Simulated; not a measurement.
# Magnetic order in a calculation of YbBi₂ClO₄

YbBi₂ClO₄, tetragonal, space group P4/mmm (No. 123). Collinear spins, PBEsol+U. Red arrows stand for moments up, blue ones for moments down; the arrows' direction in space is only a way to draw them. Other atoms are drawn small. Thin lines mark a cell that repeats in the calculation.

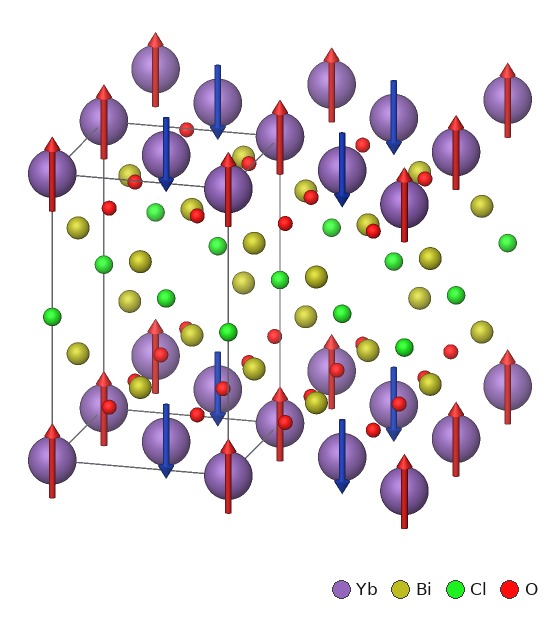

The Yb atoms carry 0.95 μB each, as the program attributes them to the atoms. Counted once each, as many moments point up as down, so the order is antiferromagnetic; the picture shows some atoms more than once. Seen from any one Yb atom, all four Yb at 3.83 Å are antiparallel; all four Yb at 5.41 Å are parallel. Whether this order is the lowest in energy takes runs of other orders to tell.

Cost of the run (SCF, PBEsol+U, spin-polarised, YbBi2ClO4, 16 atoms, k-mesh 4×8×4, cutoff 420 eV): 35 s of wall time on 8 threads of Arm Neoverse V2, shared host.
